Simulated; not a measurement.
# GaN (F-43m):H_i (antibonding, by N), thermodynamic levels from a 128-atom cell

Wanted: the transition levels of a hydrogen interstitial in GaN (F-43m), from a cell of 128 host atoms with 1 H put in.

Calculated with an electronic-structure code; place-levels on r2SCAN runs: charge-transition levels and formation energies with image-charge correction and potential alignment at the atomic sites; PAW set soft_1.

**1. The starting structure**

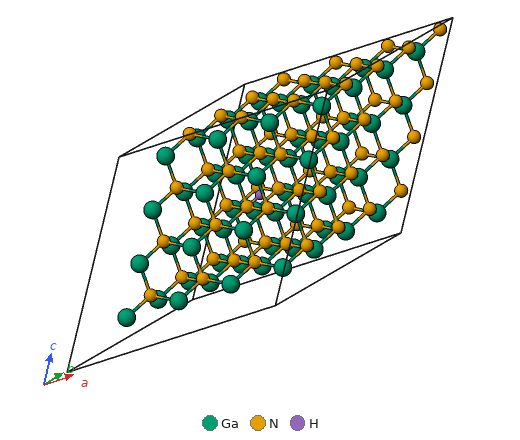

Start, viewed slightly off an axis; gallium teal, nitrogen orange, hydrogen purple.

The cell holds 129 atoms: 64 Ga, 64 N and 1 H. Its edges and angles: a = 12.723 Å, b = 12.723 Å, c = 12.723 Å, α = 60.0°, β = 60.0°, γ = 60.0°. It derives from GaN (space group F-43m). Nearest the centre at fractional (0.596, 0.596, 0.346): H129 at 0.00 Å, N84 at 1.03 Å, Ga115 at 1.88 Å, Ga91 at 1.88 Å, Ga85 at 1.88 Å, N92 at 2.41 Å, N116 at 2.41 Å, N86 at 2.41 Å.

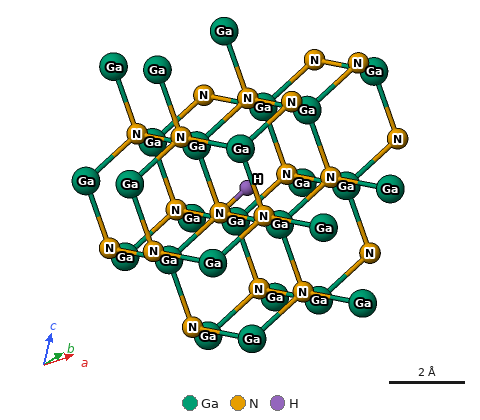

The atoms within 5 Å of the centre.

The host's dielectric constants go in as inputs: 6.00 for the electrons alone, 10.56 with the ions, computed on the host (DFPT, PBEsol, on the r2SCAN cell), and a cell off the functional's own equilibrium shifts the ionic part.

The cell's shortest repeat is 12.7 Å.

**2. What was run first**

A transition level is the Fermi level at which two charge states cost the same, so each charge needs its own total energy, at its own relaxed structure.

Random displacements of about 0.05 Å break the site symmetry at the start, so that the relaxation can reach a distorted minimum if there is one. Forces are taken at the zone centre alone. The cell holds 1 electron more than the neutral one, with a uniform background that keeps it neutral on the whole.

The sampling was tested on the host first: at the k-points planned (1x1x1 Gamma-centred) its energy lies 0.029 eV an atom from the dense-mesh value, so the final energies take a denser sampling.

One state's input; the others differ in charge, spin, start and seed, and in occupations where the table says so.

qm1.relax/input.yaml reads:

```yaml
crystal:
  lattice:
    - [0.0, 2.24909695, 2.24909695]
    - [2.24909695, 0.0, 2.24909695]
    - [2.24909695, 2.24909695, 0.0]
  atoms:
    - { symbol: Ga, position: [0.0, 0.0, 0.0] }
    - { symbol: "N", position: [0.25, 0.25, 0.25] }
  supercell: [4, 4, 4]
  defects:
    - { interstitial: { symbol: H, position: [0.595551, 0.595551, 0.345551] } }
total_charge: -1
basis:
  ecutwfc: 500
  xc_grid: 2
hamiltonian:
  xc: r2scan
  pseudopotentials: { kind: paw, paw: { folder: soft_1 } }
kpoints:
  mp_grid: { grid: [1, 1, 1] }
scf:
  occupations: { method: fixed }
  max_iter: 60
output:
  forces: true
  charged_corrections: { epsilon: 6.0, static_epsilon: 10.56 }
relax:
  f_tol: 0.02
  max_steps: 80
  random_displacement: { amplitude: 0.05, seed: 4348 }
checkpoint:
  write: "../qm1.relax.run"
  compress: false
  write_wavefunctions: true
  write_every: 100000
```

Run with:

```console
> dft run input.yaml --threads 32 --pin off --max-ram 56524MiB --backend cuda --events-out ev --progress --plain --runs-dir out --max-vram 78GiB
```

Defect states can disperse in a cell of this size, so the energy is taken again at a 2×2×2 shifted mesh, on the relaxed structure.

The run of this state that the levels use, under r2SCAN:

qm1.point/input.yaml reads:

```yaml
crystal:
  checkpoint: "../qm1.relax.run"
  host: checkpoint
total_charge: -1
basis:
  ecutwfc: 500
  xc_grid: 2
hamiltonian:
  xc: r2scan
  pseudopotentials: { kind: paw, paw: { folder: soft_1 } }
kpoints:
  mp_grid: { grid: [2, 2, 2], shift: [0.5, 0.5, 0.5] }
scf:
  occupations: { method: fermi_dirac, width: 0.01 }
  max_iter: 60
output:
  forces: true
  eigenvalues: true
  charged_corrections:
    epsilon: 6.0
    static_epsilon: 10.56
    defect_position: [0.595551, 0.595551, 0.345551]
  eigenstates: { localisation: true }
  populations: true
  band_densities: [{ bands: [v1, v1] }, { bands: [c1, c1] }]
  write_density: true
  write_potential: true
  volumetric_format: npy
checkpoint:
  read: "../qm1.relax.run"
  write: "../qm1.point.run"
  compress: false
  write_wavefunctions: false
  write_every: 100000
```

Relaxations under r2SCAN at the zone centre alone; times on 1 × NVIDIA GB200 with 32 threads of Arm Neoverse V2, shared host:

| charge | moment (μB) | occupations | outcome | steps | largest displacement against the far atoms (Å) | time |
| --- | --- | --- | --- | --- | --- | --- |
| −1 | 0 | fixed | converged | 7 | 0.17 | 10 s |
| 0 | 1 | fixed | converged | 6 | 0.16 | 11 s |
| +1 | 0 | fixed | converged | 6 | 0.16 | 8.6 s |

Single points under r2SCAN at a 2×2×2 shifted mesh; times on 1 × NVIDIA GB200 with 32 threads of Arm Neoverse V2, shared host:

```csv
charge,moment (μB),occupations,outcome,time
−1,0,fermi-dirac,converged,8.5 s
0,1,fermi-dirac,converged,22 s
+1,0,fermi-dirac,converged,10 s
```

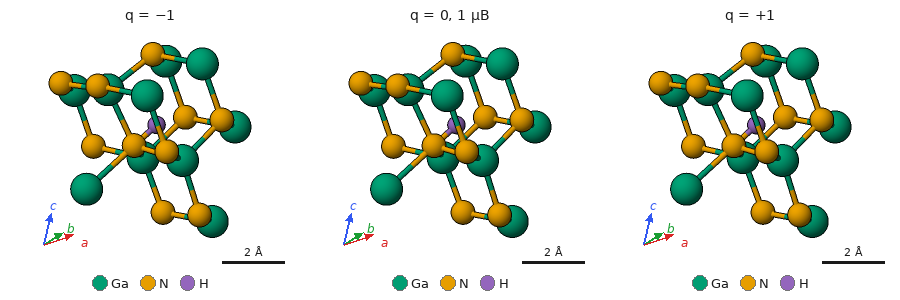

The structures near the centre after relaxation with r2SCAN, by charge.

Distances (Å) from H129 to the nearest atoms after relaxation with r2SCAN:

```csv
charge,moment (μB),1.,2.,3.,4.,5.,6.
−1,0,N 1.03,Ga 2.07,Ga 2.07,Ga 2.07,N 2.31,N 2.31
0,1,N 1.03,Ga 2.06,Ga 2.07,Ga 2.07,N 2.31,N 2.31
+1,0,N 1.03,Ga 2.06,Ga 2.06,Ga 2.07,N 2.31,N 2.31
```

**3. Placing the levels, r2SCAN**

A charged cell interacts with its images and the background, and its potential has another zero than the host's. place-levels removes the first by a point-charge model, screened by the static dielectric constant since the ions have relaxed around the charge, and the second by comparing potentials at atoms far from the defect.

The host is a run of the defect-free crystal in the same cutoffs, grids and k-points, so that basis and sampling errors cancel in part in the differences. The host is run in a cell of 2 atoms on a matching mesh. Its band edges are searched through the zone by a band path, so the gap is smaller than, or equal to, that on the mesh. Chemical potentials are energies per atom of H (H2 molecule), run with the same functional and cutoff.

levels.point.yaml reads:

```yaml
host:
  run: host.point.run
states: [qm1.point.run, q0_M1.point.run, qp1.point.run]
geometry_from:
  qm1.point.run: qm1.relax.run
  q0_M1.point.run: q0_M1.relax.run
  qp1.point.run: qp1.relax.run
chemical_potentials:
  H:
    energy: -15.945394
    dataset: "<sha256 of the dataset>"
epsilon: 6.0
static_epsilon: 10.56
vertical:
  - { from: qm1.point.run, to: qm1.point_neutral.run }
  - { from: qp1.point.run, to: qp1.point_neutral.run }
```

Run with:

```console
> dft place-levels levels.point.yaml -- --threads 32 --pin off --max-ram 56524MiB --backend cuda --max-vram 78GiB
```

Numbers of over 12 decimals in the logs are rounded to 6 here.

Log:

```text
[... repeated set-up lines and file paths are left out, and long positions are rounded to six places ...]
(+1/0) 2.179 eV above the valence edge (+2.927 eV without the band-filling correction), in the conduction band; not on the lower envelope
(0/-1) 2.168 eV above the valence edge (+3.160 eV without the band-filling correction), 0.000 eV under the conduction edge; not on the lower envelope
(+1/-1) 2.174 eV above the valence edge (+3.043 eV without the band-filling correction), in the conduction band: charges between them are lowest nowhere
formation energy of charge +1: +0.083 eV with the Fermi level at the valence edge
formation energy of charge 0: +2.262 eV with the Fermi level at the valence edge
formation energy of charge -1: +4.430 eV with the Fermi level at the valence edge
vertical -1 to 0: no energy, since no alignment is typed
  the change from vertical[0].from (qm1.point.run) to vertical[0].to (qm1.point_neutral.run): by its potential at epsilon 6 it stands at 0.516 0.517 0.266, with an rms radius of about 6.9 Å (4.0 4.0 4.0 Å across the planes of the cell's vectors); [...]
vertical +1 to 0: no energy, since no alignment is typed
  the change from vertical[1].from (qp1.point.run) to vertical[1].to (qp1.point_neutral.run): by its potential at epsilon 6 it stands at 0.517 0.517 0.267, with an rms radius of about 6.7 Å (3.9 3.9 3.9 Å across the planes of the cell's vectors); [...]
  edges by r2scan, gap 2.168 eV; the host is sampled to repeats of 25.45 Å
  the defect's cells are sampled to repeats of 25.45 Å, like sampling
  charge +1: -267313.3902 eV with its correction of +0.184 eV, at epsilon 10.56, aligned at sites: +0.0100 eV, mean over 38 atomic sites at or beyond 6.36 Å from the defect at [0.5956, 0.5956, 0.3456], with -0.000522 for the charge's moments and without [...]
  charge 0: +0.000 eV for its dipole among its images, +0.004 omitted
  charge -1: -267288.4049 eV with its correction of +0.038 eV, at epsilon 10.56, aligned at sites: +0.1384 eV, mean over 38 atomic sites at or beyond 6.36 Å from the defect at [0.5956, 0.5956, 0.3456], with -0.000370 for the charge's moments and without [...]
  of states[2] (qp1.point.run): it parts from the run at its places by a charge that spreads by about 3.9 Å along one vector (1.8 Å or more is wide), by its potential at epsilon 6, taken for that of held ions (one typed too small widens it), where the cell [...]
  of states[1] (q0_M1.point.run): a band-filling correction moves a carrier to the host's band edge, which changes its energy by -0.747 eV; [...]
  of states[0] (qm1.point.run): it parts from the run at its places by a charge that spreads by about 4 Å along one vector (1.8 Å or more is wide), by its potential at epsilon 6, taken for that of held ions (one typed too small widens it), where the cell does [...]
  of vertical[0].from (qm1.point.run): it parts from the run at its places by a charge that spreads by about 4 Å along one vector (1.8 Å or more is wide), by its potential at epsilon 6, taken for that of held ions (one typed too small widens it), where the [...]
  of vertical[0].to (qm1.point_neutral.run): its moments are held at its close (magnetization.spin_locking), by a field of 0.349 eV a Bohr magneton, and its energy and levels are of the state that this holds: a run that lets them go can end lower; [...]
  of vertical[1].from (qp1.point.run): it parts from the run at its places by a charge that spreads by about 3.9 Å along one vector (1.8 Å or more is wide), by its potential at epsilon 6, taken for that of held ions (one typed too small widens it), where the [...]
```

The job ended after 0.42 s (32 threads of Arm Neoverse V2, shared host).

Levels between the charges placed, in eV above the valence top:

```csv
,gap (eV),(+1/0),(0/−1)
r2SCAN,2.17,2.18,2.17
```

Corrections by state:

```
charge  moment (μB)  image terms and alignment (eV)  band filling (eV)  ε used  over the lowest of its charge, as the program ranks them, band filling apart (eV)
    +1          0.0                           0.184                  -   10.56                                                                              0.000
     0          1.0                           0.000             -0.747       -                                                                              0.000
    −1          0.0                           0.038             -1.739   10.56                                                                              0.000
```

The charged structures listed were also run neutral, and place-levels reads from each pair, by the potential or the spins, how wide the charge is by which they differ; that can be the carrier of either run.

```csv
charge,rms radius (Å),spread where it is widest against the cell (Å),wide from (Å),reading
+1,6.7,3.88,1.80,wide
−1,6.9,4.01,1.80,wide
```

The neutral runs of these pairs need not share the spin of the lowest neutral state, and very wide values only mean spread over the cell.

From the program's caveats on the states, each cut to its opening words:

- charge +1: it parts from the run at its places by a charge that spreads by about 3.9 Å along one vector (1.8 Å or more is wide), by its potential at epsilon 6, taken for [...]
- charge 0 (1 μB): a band-filling correction moves a carrier to the host's band edge, which changes its energy by -0.747 eV
- charge 0 (1 μB): its moments are held at its close (magnetization.spin_locking), by a field of 0.350 eV a Bohr magneton, and its energy and levels are of the state that this [...]
- charge 0 (1 μB): flagged: stability check not made
- charge −1: it parts from the run at its places by a charge that spreads by about 4 Å along one vector (1.8 Å or more is wide), by its potential at epsilon 6, taken for [...]
- charge −1: a band-filling correction moves a carrier to the host's band edge, which changes its energy by -1.739 eV

The host's formation energy from the elements is -0.646 eV per atom; it sets how far the chemical potentials can move.

Limit set by the element alone; other compounds of these elements are not counted. Chemical potentials from the elements' reference states: Ga 0.00 eV, N -1.29 eV, H 0.00 eV. Formation energies (Ga-rich), with the Fermi level at the valence top and at the conduction bottom (gap 2.17 eV):

```csv
charge,at valence top (eV),at conduction bottom (eV),correction included (eV)
+1,0.08,2.25,0.18
0,2.26,2.26,-0.75
−1,4.43,2.26,-1.70
```

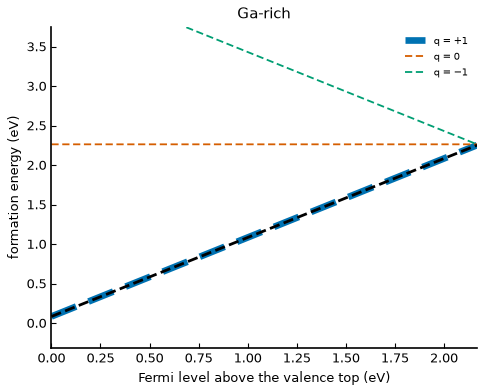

Formation energy against Fermi level; the thick line follows the lowest charge state.

Limit set by the element alone; other compounds of these elements are not counted. Chemical potentials from the elements' reference states: N 0.00 eV, Ga -1.29 eV, H 0.00 eV. Formation energies (N-rich), with the Fermi level at the valence top and at the conduction bottom (gap 2.17 eV):

| charge | at valence top (eV) | at conduction bottom (eV) | correction included (eV) |
| --- | --- | --- | --- |
| +1 | 0.08 | 2.25 | 0.18 |
| 0 | 2.26 | 2.26 | -0.75 |
| −1 | 4.43 | 2.26 | -1.70 |

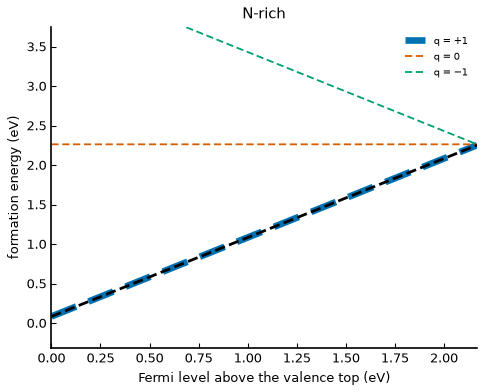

Formation energy against Fermi level; the thick line follows the lowest charge state.

Charge transition levels, in eV, zero at the valence-band top of the host:

```csv
,conduction bottom,valence top
"H_i (antibonding, by N)",2.17,0.00
```

```
                           level  energy (eV)
H_i (antibonding, by N)  (+1/−1)         2.17
```

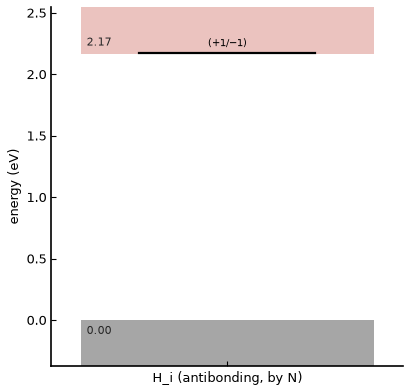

Charge transition levels. Shaded: valence and conduction bands.

**4. The same at the relaxations' own k-points**

The relaxations' own energies give the levels at their sampling, for comparison.

levels.relax_mesh.yaml reads:

```yaml
host:
  run: host.relax.run
states: [qm1.relax.run, q0_M1.relax.run, qp1.relax.run]
chemical_potentials:
  H:
    energy: -15.945394
    dataset: "<sha256 of the dataset>"
```

Run with:

```console
> dft place-levels levels.relax_mesh.yaml -- --threads 32 --pin off --max-ram 56524MiB --backend cuda --max-vram 78GiB
```

Log:

```text
(+1/0) 1.950 eV above the valence edge, 0.200 eV under the conduction edge
[...]
formation energy of charge +1: +0.097 eV with the Fermi level at the valence edge
formation energy of charge 0: +2.046 eV with the Fermi level at the valence edge
formation energy of charge -1: +4.211 eV with the Fermi level at the valence edge
  edges by r2scan, gap 2.150 eV; the host is sampled to repeats of 12.72 Å
[... the lines on each state left out ...]
```

Wall time 0.12 s (32 threads).

Levels between neighbouring charges, in eV above the valence top:

```csv
,gap (eV),(+1/0),(0/−1)
the zone centre alone,2.15,1.95,2.16
a 2×2×2 shifted mesh,2.17,2.18,2.17
```

Going from the zone centre alone to a 2×2×2 shifted mesh moves formation energies against the elements by up to 0.22 eV; band-filling terms, which differ between samplings, are in these energies.

**5. What came out**

| Quantity | Value |
| --- | --- |
| gap of the host | 2.17 eV (r2SCAN) |
| level (plus 1/0) | 2.18 eV above the valence top, past the conduction bottom, not a change between lowest states (2.93 eV above the valence top without the band-filling term) |
| level (0/minus 1) | 2.17 eV above the valence top, at the conduction bottom, not a change between lowest states (3.16 eV above the valence top without the band-filling term) |
| lowest of the charges placed, just above the valence top (0.02 eV) | +1 |
| lowest of the charges placed, just below the conduction bottom (0.02 eV) | +1 |
| lowest formation energy at mid-gap of the charges run, Ga-rich | 1.17 eV |
| lowest formation energy at mid-gap of the charges run, N-rich | 1.17 eV |

Of the charges placed (−1, 0 and +1), +1 is the lowest from 0.02 eV above the valence top to 0.02 eV below the conduction bottom, a gap of 2.17 eV. Charges above +1 were not placed, so these runs say nothing of levels that involve them. States placed: +1 at 0 μB; 0 at 1 μB; −1 at 0 μB. Other spin states or structures, where not listed, weren't placed. The program finds carriers beyond a band edge of the host and adds a band-filling term at charge −1 (-1.74 eV) and 0 (-0.75 eV); steps to such a charge show no bound level, and a defect level inside a band would be read the same way. H is taken at its element; compounds, which aren't counted here, bound the chemical potentials and would shift these formation energies. Going from the zone centre alone to a 2×2×2 shifted mesh moves formation energies against the elements by up to 0.22 eV; band-filling terms, which differ between samplings, are in these energies. What this leaves open: r2SCAN makes the gap too small and tends to spread out bound carriers; where a gas molecule sets a chemical potential or the host's formation energy, its binding is uncorrected; force components of up to 0.12 eV/Å remain in a run at the final settings.

[Logs are printed without paths, hosts, clocks, repeated set-up lines and the standing remarks that a program may print on its own settings, such as how far it seeks lower states.]

[Hosts, paths, dates, database ids (printed as entryN), source tags and the programs' standing remarks are cut or masked in the printed files.]

[Where a table of states has a column of steps, it counts the stored structures, which are thinned; the runs took as many ionic steps or more.]

[A defect's name tells the site on which it was built; relaxed atoms can leave that site.]

[For some hosts the program warned that the k-mesh of the response run may be too coarse for force constants and the static dielectric constant; such warnings are not shown here.]
